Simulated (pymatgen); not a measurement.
# X-ray and neutron powder patterns of BNH₆

BNH₆, monoclinic, space group P2₁ (No. 4), a = 4.512 Å, b = 5.503 Å, c = 4.701 Å and β = 92.1° (computed by DFT). The two patterns below are simulations from the same structure, for Mo Kα₁ radiation (0.7093 Å) and neutrons of 2.41 Å (without magnetic scattering). The axis d doesn’t depend on the wavelength, so lines of the same planes stand at the same place.

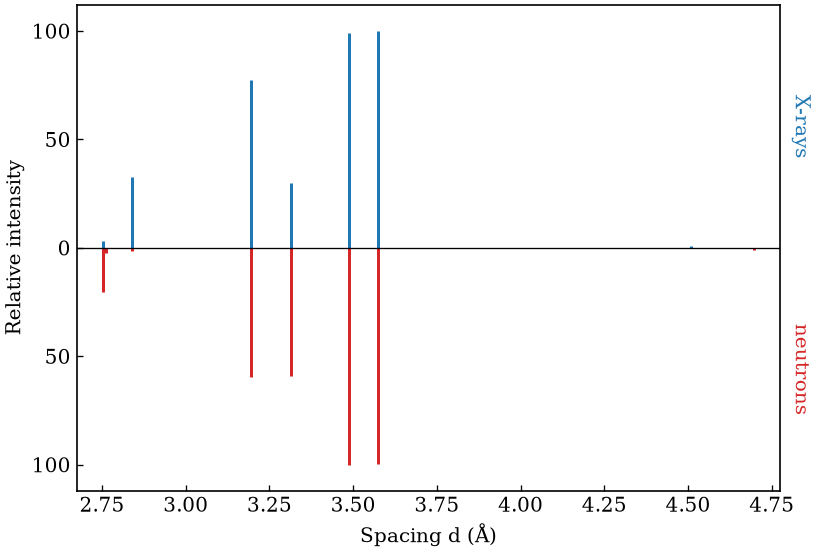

In the range that both cover, (011) (d = 3.573 Å) is the strongest line with X-rays and (110) (d = 3.488 Å) with neutrons. (101̄) goes from 30 % with X-rays to 59 % with neutrons. (111̄) goes from 33 % with X-rays to 1 % with neutrons. X-rays scatter from electrons, so N with 7 of them outweighs H with 1, and the atoms' scattering falls off towards small d. Neutrons scatter from nuclei, without such a fall-off, and with scattering lengths that have nothing to do with the number of electrons: 9.4 fm for N, 5.3 fm for B and −3.7 fm for H. The negative sign of H means a phase opposite to that of the other nuclei. The X-ray pattern was computed with B factors of 1.9 to 2.9 Å², the neutron pattern with B factors of 0.4 to 0.5 Å². Both patterns are scaled to their strongest line in the range shown; lines under about 0.5 % are missing. Whether BNH₆ takes this structure at room conditions isn't tested here.

What the underlying runs cost (pymatgen, BH6N), all on 1 thread of Arm Neoverse N1, shared host:

| run | wall time |
| --- | --- |
| X-ray powder pattern | 2.7 s |
| neutron powder pattern | 2.5 s |
